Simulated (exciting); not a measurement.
Consider Ag2S, space group Cm.

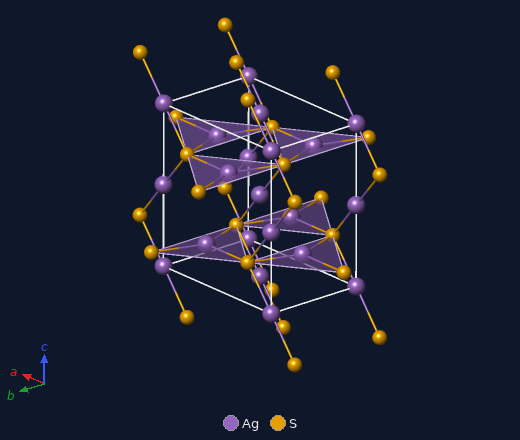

The structure (silver purple, sulfur orange). Some periodic images of atoms are drawn too.

```xyz
6
Lattice="3.5115 -2.3613 0.0000 3.5115 2.3613 0.0000 -0.0142 0.0000 7.4342" Properties=species:S:1:pos:R:3 pbc="T T T"
Ag    7.0042    0.0000    0.0071
Ag    2.7629    0.0000    5.5672
Ag    4.2252    0.0000    1.8681
Ag    7.0129    0.0000    3.7249
S     1.5239    0.0000    1.8642
S     5.4635    0.0000    5.5760
```

Absorber: atom 6, with 2 Ag at 2.41 Å, 2 Ag at 2.50 Å and 1 Ag at 2.70 Å (5-fold, site symmetry m). Method: exciting, all-electron LAPW+lo, LDA, exchange and screened direct term (singlet BSE), 4×4×2 shifted k points, 41 conduction bands, |G+q| up to 3 bohr⁻¹, full RPA screening with nempty = 75, Lorentzian half width 0.45 eV.

Predict the S K near-edge structure at this level.

Bound core exciton? Undecided on this mesh: the first bright state (over 5 % of the brightest) lies at -0.06 eV from the Kohn–Sham onset and at -0.46 eV from the lowest bare transition of its own mesh. Maxima (height): 0.9 eV (1.00), 2.4 eV (0.80), 9.7 eV (0.31), 11.2 eV (0.38), 15.0 eV (0.21), 17.1 eV (0.19) and 18.8 eV (0.17).

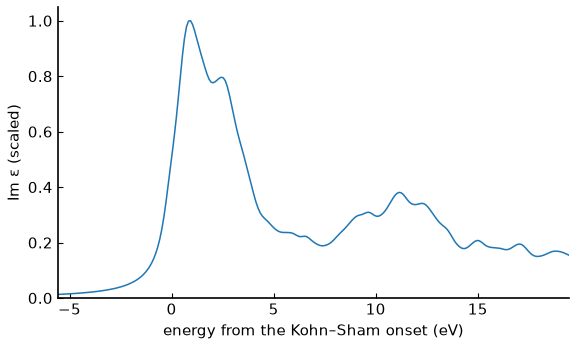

Energy from the Kohn–Sham onset, core level to the lowest empty state found on the meshes used; Im ε in relative units.

With 32 k points the binding energies are rough, and fine structure above the first lines is partly noise of the mesh. Exchange and the short-range direct term aren't converged in the kernel cutoff. The zero comes from the unshifted 4×4×2 ground-state mesh; it is exact only where the band minimum lies on that mesh. The structure is a Materials Project entry, computed there, and may be a hypothetical form.

Wall times in the study that this comes from, which may hold more runs than are used here (exciting, LDA, LAPW, Ag2S, 6 atoms, k-mesh 4×4×2), all on 4 MPI ranks of Intel Xeon 6975P-C (Granite Rapids), shared host:

| run | empty bands | runs | wall time |
| --- | --- | --- | --- |
| SCF | – | 2 | 66 to 70 s each |
| core-level BSE | 41 | 1 | 20 min |

Each time is that of one step. Some steps read the files of earlier runs, which need not all be listed here.

[Banner, clock and machine lines of the logs are left out without a mark of their own.]

[Logs are printed without paths, hosts, clocks, repeated set-up lines and the standing remarks that a program may print on its own settings, such as how far it seeks lower states.]

[Hosts, paths, dates, database ids (printed as entryN), source tags and the programs' standing remarks are cut or masked in the printed files.]
